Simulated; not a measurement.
# Ti₂Ga seen along its three axes

Ti₂Ga in the hexagonal space group P6₃/mmc; a = 4.504 Å and c = 5.456 Å. This is the relaxed structure, by r²SCAN.

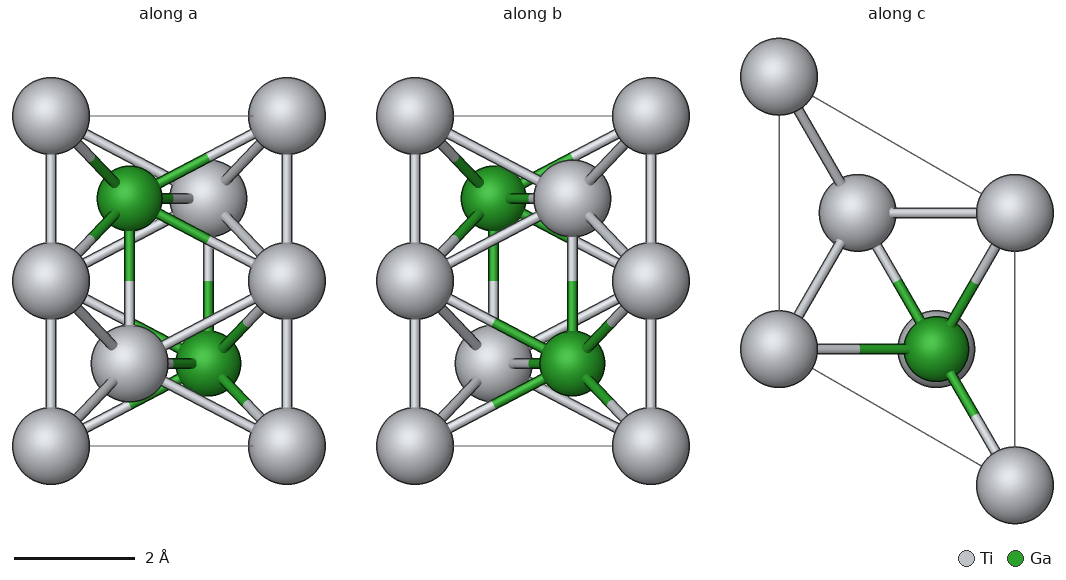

Down c the outline of the cell is a rhombus with angles of 60° and 120°, 4.50 Å on a side. The other two views show the cell's height c = 5.46 Å.

Atoms that lie behind one another merge in such a view: the 16 balls drawn show at 10 places down a, 10 places down b and 6 places down c.

The structure is taken as given: this run doesn't tell whether it is the form that the compound takes at room conditions.

Cost of the run (cell relaxation, r2SCAN, Ti2Ga, 6 atoms, k-mesh 10×10×7, cutoff 500 eV): 18 s of wall time on 4 threads of Arm Neoverse V2, shared host.
